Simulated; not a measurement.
**CsPbCl3: a trial structure relaxed**

Aim: relax CsPbCl3 from this start, structure listed in a database for this formula (Pm-3m, No. 221), and see where it ends.

Computed with an electronic-structure code (DFT PBE, scalar-relativistic, plane waves, PAW, unless a step's input says otherwise).

**1. The structure to begin with**

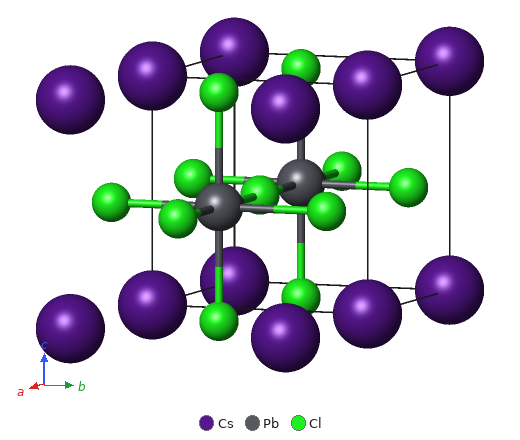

The starting structure, seen slightly off an axis (caesium purple, lead dark grey, chlorine green). 2×1×1 cells are drawn. Atoms on the faces are drawn again on the opposite ones.

As a file:

```
Cs Pb Cl
1.0
     5.67984    0.00000    0.00000
     0.00000    5.67984    0.00000
     0.00000    0.00000    5.67984
Cs Pb Cl
1 1 3
Direct
  0.00000 0.00000 0.00000
  0.50000 0.50000 0.50000
  0.00000 0.50000 0.50000
  0.50000 0.00000 0.50000
  0.50000 0.50000 0.00000
```

**2. A first look at the start**

The input, input.yaml:

```yaml
crystal:
  lattice:
    - [5.67984477, 0.0, 0.0]
    - [0.0, 5.67984477, 0.0]
    - [0.0, 0.0, 5.67984477]
  atoms:
    - { symbol: Cs, position: [0.0, 0.0, 0.0] }
    - { symbol: Pb, position: [0.5, 0.5, 0.5] }
    - { symbol: Cl, position: [0.0, 0.5, 0.5] }
    - { symbol: Cl, position: [0.5, 0.0, 0.5] }
    - { symbol: Cl, position: [0.5, 0.5, 0.0] }
basis:
  ecutwfc: 420
kpoints:
  mp_grid: { grid: [4, 4, 4] }
hamiltonian:
  xc: pbe
scf:
  occupations: { method: gaussian, width: 0.1 }
  lower_state_search: "off"
output:
  forces: true
  stress: true
  eigenvalues: true
```

Launch:

```bash
dft run input.yaml --threads 1 --pin off --max-ram 2560MiB --backend cpu --events-out ev --progress --plain --runs-dir out
```

The log of the run (excerpt; [...] marks lines left out):

```text
Warning: RAYON_NUM_THREADS=1 ignored (pool sized by the plan → 1); use --threads N
[...]
Pseudopotentials: kind: paw
Pseudopotential: Cs, paw, valence charge 9, recommended cutoff 420 eV (normal), Cs.paw
Pseudopotential: Pb, paw, valence charge 14, recommended cutoff 420 eV (normal), Pb.paw
Pseudopotential: Cl, paw, valence charge 7, recommended cutoff 420 eV (normal), Cl.paw
Functional definition: PBE
[...]
Crystal: 5 atoms, lattice volume = 183.235 Å³
Basis set: ecut = 420 eV, 3695 PW (Γ), exchange–correlation on 80×80×80 points (8 copies of the dense FFT grid, shifted against one another)
Bands: 27, of which v1, the nominal top of the filled ones, is band 22 counted from 1 (21 counted from 0)
Symmetry: 48 space group operations
Space group: Pm-3m (ITA 221), of the structure as read, at distance tolerance 5.7e-5 Å
k-points: 10 of 64
[...]
SCF iter   1: F=—  HF=-20823.312653 eV  |F-HF|=—  |Δ(HF+E_count)|=         —  Δρ=5.18e-4  dr2=6.14e-4  ethr=1.77e-3  ⟨swp⟩=6.8  Hψ=1331  notcnv=0
[...]
SCF iter   6: F=-20823.311896 eV  HF=-20823.311896 eV  |F-HF|=2.05e-9  |Δ(HF+E_count)|=   9.93e-8  Δρ=6.55e-7  dr2=7.37e-10  ethr=6.94e-11  ⟨swp⟩=8.2  Hψ=1365  notcnv=0
[...]
SCF converged after 6 iterations
Free energy (F): -20823.311896 eV
[...]
E sigma→0 (E₀):  -20823.311896 eV
Fermi energy:    4.574634 eV
[...]
--- Forces (eV/Å), atoms counted from 1 ---
  atom   1  Cs    -0.00000000     0.00000000     0.00000000
  atom   2  Pb     0.00000000    -0.00000000    -0.00000000
  atom   3  Cl     0.00000000     0.00000000     0.00000000
  atom   4  Cl    -0.00000000    -0.00000000     0.00000000
  atom   5  Cl     0.00000000     0.00000000     0.00000000
[...]
--- Stress (GPa, compression-positive) ---
        0.752970       0.000000       0.000000
        0.000000       0.752970       0.000000
        0.000000       0.000000       0.752970
  P = ⅓ Tr σ = 0.7530 GPa (7.530 kbar)
--- Band table (eV; the first three rows and the last of 10) ---
  k-point 0: bands = ["-17.6331", "-13.1154", "-13.1154", "-12.9246", "-12.9246", "-12.9246", "-11.2680", "-10.5117", "-10.5117", "-4.4280", "-4.4280", "-4.4280", "-2.9896", "-0.7636", "-0.7636", "-0.7636", "1.1940", "1.1940", "1.1940", "1.2831", "1.2831", "1.2831", "7.0644", "8.0828", [...]
[...]
```

Wall time 4.2 s (1 thread of Oxide Virtual Turin-like (Zen 5), shared host); peak memory 0.46 GiB.

From the probe: pressure 0.8 GPa, largest force 0.00 eV/Å, gap on this mesh 2.09 eV. By this gap the next run takes a mesh of 6×6×6 and a smearing of 0.02 eV.

**3. The relaxation**

input.yaml, as its differences from that of step 2:

```diff
@@ -14,3 +14,3 @@
 kpoints:
-  mp_grid: { grid: [4, 4, 4] }
+  mp_grid: { grid: [6, 6, 6] }
 hamiltonian:
@@ -18,4 +18,3 @@
 scf:
-  occupations: { method: gaussian, width: 0.1 }
-  lower_state_search: "off"
+  occupations: { method: gaussian, width: 0.02 }
 output:
@@ -24 +23,6 @@
   eigenvalues: true
+relax:
+  adjacent_minimum: "off"
+  f_tol: 0.01
+  max_steps: 80
+  cell: { stress_tol: 0.05 }
```

Launch:

```bash
dft run input.yaml --threads 1 --pin off --max-ram 2560MiB --backend cpu --events-out ev --progress --plain --runs-dir out
```

The log of the run (excerpt; [...] marks lines left out):

```text
Warning: RAYON_NUM_THREADS=1 ignored (pool sized by the plan → 1); use --threads N
[...]
Pseudopotentials: kind: paw
Pseudopotential: Cs, paw, valence charge 9, recommended cutoff 420 eV (normal), Cs.paw
Pseudopotential: Pb, paw, valence charge 14, recommended cutoff 420 eV (normal), Pb.paw
Pseudopotential: Cl, paw, valence charge 7, recommended cutoff 420 eV (normal), Cl.paw
Functional definition: PBE
[...]
Crystal: 5 atoms, lattice volume = 183.235 Å³
Basis set: ecut = 420 eV, 3695 PW (Γ), exchange–correlation on 80×80×80 points (8 copies of the dense FFT grid, shifted against one another)
Bands: 27, of which v1, the nominal top of the filled ones, is band 22 counted from 1 (21 counted from 0)
Symmetry: 48 space group operations
Space group: Pm-3m (ITA 221), of the structure as read, at distance tolerance 5.7e-5 Å
k-points: 20 of 216
[...]
  P = ⅓ Tr σ = 0.0136 GPa (0.136 kbar)
--- Band table (eV; the first three rows and the last of 20) ---
[... band rows left out ...]
[...]
--- Relaxed structure (3 steps of the walk, 3 accepted, 1 SCFs on fresh bases) ---
  F+E_penalty+E_count = -20823.34134439 eV   max|allowed force component| = 1.264e-28 eV/Å   (the final SCF, on the basis selected at the relaxed cell)
  cell:  # Å, volume = 188.5674 Å³
    - [5.734411490040606, 2.4876595115001794e-34, 1.6049416203226964e-34]
    - [3.1296361596292583e-34, 5.734411490040606, 0.0]
    - [2.2469182684517753e-34, -3.209883240645393e-35, 5.734411490040606]
  atoms:
    - { symbol: Cs, position: [1.1479319609478591e-37, 3.3113421904160103e-38, -9.492514273024708e-38] }
    - { symbol: Pb, position: [0.5000000000000001, 0.5000000000000001, 0.5000000000000001] }
    - { symbol: Cl, position: [-2.8256786661122283e-37, 0.5000000000000001, 0.5000000000000001] }
    - { symbol: Cl, position: [0.5000000000000001, 1.2141588028698225e-37, 0.5000000000000001] }
    - { symbol: Cl, position: [0.5000000000000001, 0.5000000000000001, 3.7528544773316153e-38] }
```

Wall time 14 s (1 thread of Oxide Virtual Turin-like (Zen 5), shared host); peak memory 0.51 GiB.

Step by step:

```
step  E - E(step 1) (eV/cell)  largest force component (eV/Å)  pressure (GPa)  volume (Å³)
   1                   0.0000                          0.0000            0.69       183.24
   2                  -0.0095                          0.0000            0.26       186.50
   3                  -0.0112                          0.0000            0.01       188.57
   4                  -0.0113                          0.0000            0.01       188.57
```

Step 1 is the start. Step 4 repeats the geometry before it on a plane-wave basis chosen anew for that cell, so its energy need not be comparable with the rows above.

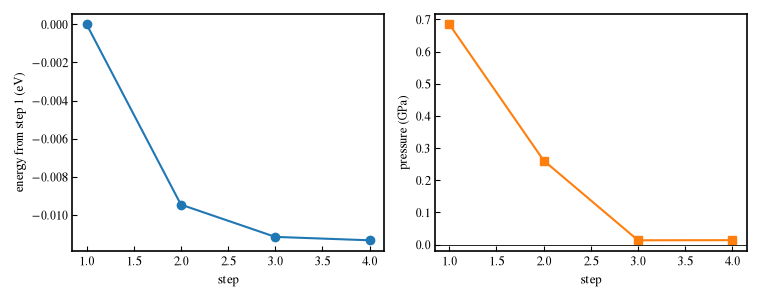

Energy and pressure along the relaxation.

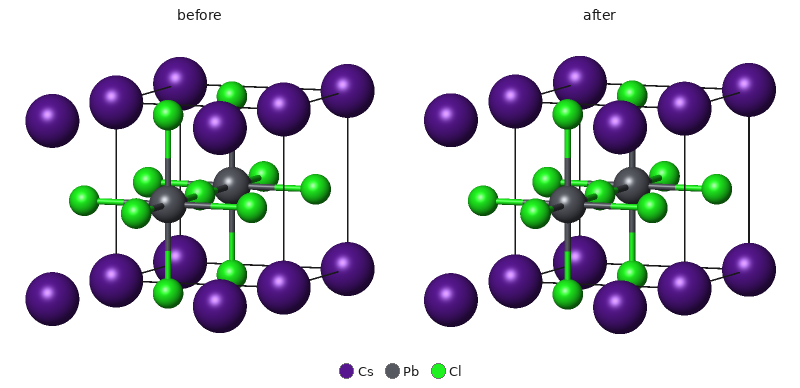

Before and after, at one scale. The change is too small to see at this scale.

|  | before | after | change |
| --- | --- | --- | --- |
| a (Å) | 5.680 | 5.734 | +1.0 % |
| b (Å) | 5.680 | 5.734 | +1.0 % |
| c (Å) | 5.680 | 5.734 | +1.0 % |
| volume (Å³/atom) | 36.65 | 37.71 | +2.9 % |
| shortest distance (Å) | 2.840 | 2.867 | +1.0 % |
| space group (0.01 Å) | Pm-3m | Pm-3m | same |

Forces and stress were held to the start's 48 operations: a distortion of lower symmetry was not tested.

**4. Changing settings: xc_grid 4, mixing.algorithm msr1, mixing.beta 0.5, mixing.ndim 8**

The input, input.yaml:

```yaml
crystal:
  lattice:
    - [5.73441149, 0.0, 0.0]
    - [0.0, 5.73441149, 0.0]
    - [0.0, 0.0, 5.73441149]
  atoms:
    - { symbol: Cs, position: [0.0, 0.0, 0.0] }
    - { symbol: Pb, position: [0.5, 0.5, 0.5] }
    - { symbol: Cl, position: [0.0, 0.5, 0.5] }
    - { symbol: Cl, position: [0.5, 0.0, 0.5] }
    - { symbol: Cl, position: [0.5, 0.5, 0.0] }
basis:
  ecutwfc: 420
  xc_grid: 4
kpoints:
  mp_grid: { grid: [6, 6, 6] }
hamiltonian:
  xc: pbe
scf:
  occupations: { method: gaussian, width: 0.02 }
  mixing: { algorithm: msr1, beta: 0.5, ndim: 8 }
output:
  forces: true
  eigenvalues: true
  stress: true
```

Launch:

```bash
dft run input.yaml --threads 1 --pin off --max-ram 2560MiB --backend cpu --events-out ev --progress --plain --runs-dir out
```

The log of the run:

```text
Warning: RAYON_NUM_THREADS=1 ignored (pool sized by the plan → 1); use --threads N
Engine: dft, x86_64-unknown-linux-gnu
Pseudopotentials: kind: paw
Pseudopotential: Cs, paw, valence charge 9, recommended cutoff 420 eV (normal), Cs.paw
Pseudopotential: Pb, paw, valence charge 14, recommended cutoff 420 eV (normal), Pb.paw
Pseudopotential: Cl, paw, valence charge 7, recommended cutoff 420 eV (normal), Cl.paw
Functional definition: PBE
  parameter kappa = 0.804
  parameter beta = 0.06672455060314922
  exchange = pbe_x(kappa = kappa, mu = beta*pi^2/3)
  correlation = pbe_c(beta = beta)
Crystal: 5 atoms, lattice volume = 188.567 Å³
Basis set: ecut = 420 eV, 3743 PW (Γ), exchange–correlation on 160×160×160 points (64 copies of the dense FFT grid, shifted against one another)
Bands: 27, of which v1, the nominal top of the filled ones, is band 22 counted from 1 (21 counted from 0)
Symmetry: 48 space group operations
Space group: Pm-3m (ITA 221), of the structure as read, at distance tolerance 5.7e-5 Å
k-points: 20 of 216
Non-local potential: Cs, projectors of the file, l = 0: 3, l = 1: 2, l = 2: 2, l = 3: 2
Non-local potential: Pb, projectors of the file, l = 0: 2, l = 1: 2, l = 2: 2, l = 3: 2
Non-local potential: Cl, projectors of the file, l = 0: 2, l = 1: 2, l = 2: 2
PAW form: soft (Blöchl's): semilocal exchange-correlation on the pseudo side does not see the compensation charge
PAW one-centre angular grid: Cs, 194 points (default); XC on 64 Gauss nodes
PAW one-centre angular grid: Pb, 590 points (default); XC on 64 Gauss nodes
PAW one-centre angular grid: Cl, 110 points (default); XC on 64 Gauss nodes
Initial density: superposition of atomic densities (neutral atoms: chi_scale 0, normalization atom), corrected by the library's trained network
Initial wavefunctions: pseudopotential atomic-orbital guess
Functional: x = pbe(κ = 0.804, μ = 0.2195149727645171), c = pbe(β = 0.06672455060314922)
SCF iter   1: F=—  HF=-20823.342198 eV  |F-HF|=—  |Δ(HF+E_count)|=         —  Δρ=5.27e-4  dr2=3.04e-4  ethr=1.77e-3  ⟨swp⟩=8.3  Hψ=2864  notcnv=0
preconditioner: auto → Resta (q_TF=auto, 2.141 Å⁻¹)  ε∞=2.8  [insulator: Δε(μ)=2.213 eV  Ē_g=13.039 eV  σ=0.020 eV  W_gap=1.00  n_scr=26 (ndim 8)  ℏωp=17.5 eV  f_vac=0.076  D(μ)=0.00/eV (n_scr^D=0)  ε∞_Penn≈2.8]
SCF iter   2: F=—  HF=-20823.341255 eV  |F-HF|=—  |Δ(HF+E_count)|=   9.44e-4  Δρ=2.00e-4  dr2=4.82e-5  ethr=6.90e-7  ⟨swp⟩=3.0  Hψ=1445  notcnv=0  defer=20
SCF iter   3: F=—  HF=-20823.341310 eV  |F-HF|=—  |Δ(HF+E_count)|=   5.59e-5  Δρ=9.80e-5  dr2=8.05e-6  ethr=1.10e-7  ⟨swp⟩=2.0  Hψ=930  notcnv=0  defer=20
SCF iter   4: F=—  HF=-20823.341342 eV  |F-HF|=—  |Δ(HF+E_count)|=   3.15e-5  Δρ=2.51e-5  dr2=7.35e-7  ethr=1.83e-8  ⟨swp⟩=2.0  Hψ=940  notcnv=0  defer=20
iter 5 did not close the SCF: its close was put off for the readings that it lacked (scf_convergence_deferred on its scf_iter line)
SCF iter   5: F=-20823.341345 eV  HF=-20823.341345 eV  |F-HF|=8.61e-8  |Δ(HF+E_count)|=   2.95e-6  Δρ=5.63e-6  dr2=8.23e-8  ethr=1.67e-9  ⟨swp⟩=2.0  Hψ=828  notcnv=0  defer=20
SCF iter   6: F=-20823.341345 eV  HF=-20823.341345 eV  |F-HF|=4.75e-9  |Δ(HF+E_count)|=   1.20e-7  Δρ=9.04e-7  dr2=2.25e-9  ethr=1.87e-10  ⟨swp⟩=7.7  Hψ=2800  notcnv=0
SCF 1 converged in 6 iterations: F = -20823.341345 eV  dr2 = 2.25e-9
SCF converged after 6 iterations
Free energy (F): -20823.341345 eV
Harris-Foulkes:  -20823.341345 eV  (|F-HF|=4.75e-9)
Internal energy: -20823.341345 eV  (E = F + TS)
E sigma→0 (E₀):  -20823.341345 eV
Fermi energy:    4.226380 eV
--- Per-component energies (eV) ---
  E_band       = -259.262070
  E_kinetic    = 910.591592
  E_local      = -2748.258794  (includes V_loc(G=0)·N_el)
  E_nonlocal   = 465.523159
  E_hartree    = 1039.197087
  E_xc         = -717.278033
  E_vxc        = -625.488538  (∫ρ·V_xc dr)
  E_paw        = -17446.632588  (= ΣΔE_a)
  E_vpaw       = -340.023250  (= ΣTr[D̂ρ^β])
  E_aug_tail   = 0.000322  (compensation charges beyond the density's cutoff)
  E_ewald      = -2326.484090
  E_smearing   = -0.000000  (= −TS)
  E_closure    = 0.000000  (closes the sum)
  Σ components = -20823.341345   (vs F -20823.341345, Δ=0.00e0)
--- Forces (eV/Å), atoms counted from 1 ---
  atom   1  Cs     0.00000000    -0.00000000    -0.00000000
  atom   2  Pb     0.00000000    -0.00000000    -0.00000000
  atom   3  Cl     0.00000000     0.00000000    -0.00000000
  atom   4  Cl    -0.00000000    -0.00000000    -0.00000000
  atom   5  Cl    -0.00000000    -0.00000000    -0.00000000
  max |Σ_I F_I| component: 4.21e-29 eV/Å
--- Stress (GPa, compression-positive) ---
        0.013584      -0.000000       0.000000
        0.000000       0.013584       0.000000
        0.000000       0.000000       0.013584
  P = ⅓ Tr σ = 0.0136 GPa (0.136 kbar)
--- Band table (eV; the first three rows and the last of 20) ---
  k-point 0: bands = ["-17.9061", "-13.3953", "-13.3953", "-13.2361", "-13.2361", "-13.2361", "-11.4198", "-10.7393", "-10.7393", "-4.6944", "-4.6944", "-4.6944", "-3.3251", "-0.9042", "-0.9042", "-0.9042", "0.9984", "0.9984", "0.9984", "1.0754", "1.0754", "1.0754", "6.7904", "7.8640", "7.8640", "8.7420", "8.7420"]
  k-point 1: bands = ["-17.9057", "-13.3952", "-13.3779", "-13.2363", "-13.2363", "-13.2361", "-11.3916", "-10.7974", "-10.7389", "-4.6929", "-4.6908", "-4.6908", "-3.5880", "-0.8863", "-0.8863", "-0.4160", "0.9740", "0.9762", "0.9762", "1.0530", "1.0530", "1.0740", "7.0191", "8.0124", "8.0380", "8.5248", "8.6870"]
  k-point 2: bands = ["-17.9050", "-13.3952", "-13.3425", "-13.2368", "-13.2368", "-13.2361", "-11.3068", "-10.9430", "-10.7381", "-4.6900", "-4.6837", "-4.6837", "-3.9592", "-0.8492", "-0.8492", "0.3187", "0.9265", "0.9279", "0.9279", "1.0114", "1.0114", "1.2937", "6.9371", "7.7995", "8.4383", "8.5295", "8.5705"]
  k-point 19: bands = ["-17.9024", "-13.2811", "-13.2811", "-13.2381", "-13.2381", "-13.2381", "-11.0644", "-11.0644", "-11.0644", "-5.3292", "-4.7347", "-4.7347", "-4.7347", "0.4648", "0.4648", "0.4648", "0.8119", "0.8119", "1.3731", "1.3731", "1.3731", "3.1229", "5.3301", "5.3301", "5.3301", "8.5447", "9.0127"]
```

Run time: 5.2 s. Hardware: 1 thread of Oxide Virtual Turin-like (Zen 5), shared host; peak memory 0.63 GiB.

```
    run     ending  energy change  pressure (GPa)  gap (eV)  force (eV/Å)  cycles   time
 step 3  converged              0             0.0      2.21          0.00       -   14 s
variant  converged   0.0 meV/atom             0.0      2.21          0.00       6  5.2 s
```

Changing the numerical grids and mixing hardly moves the energy: 0.0 meV/atom.

**5. Results**

Formation energies count from the elements, computed with the same settings in runs not shown here.

```
                          quantity                                                                      value
                              cell  a = 5.734 Å, b = 5.734 Å, c = 5.734 Å, α = 90.00°, β = 90.00°, γ = 90.00°
                       space group                                                            Pm-3m (No. 221)
                            volume                                                              37.71 Å³/atom
                   gap on the mesh                                                                    2.21 eV
formation energy from the elements                                                             -1.566 eV/atom
```

What this shows: The space group stayed Pm-3m, and from the first guess the volume went from 36.65 to 37.71 Å³/atom. With -1.57 eV/atom it lies under the elements, which doesn't yet make it stable against other compounds of them. Spin-orbit coupling is left out, which matters for the bands of Pb.
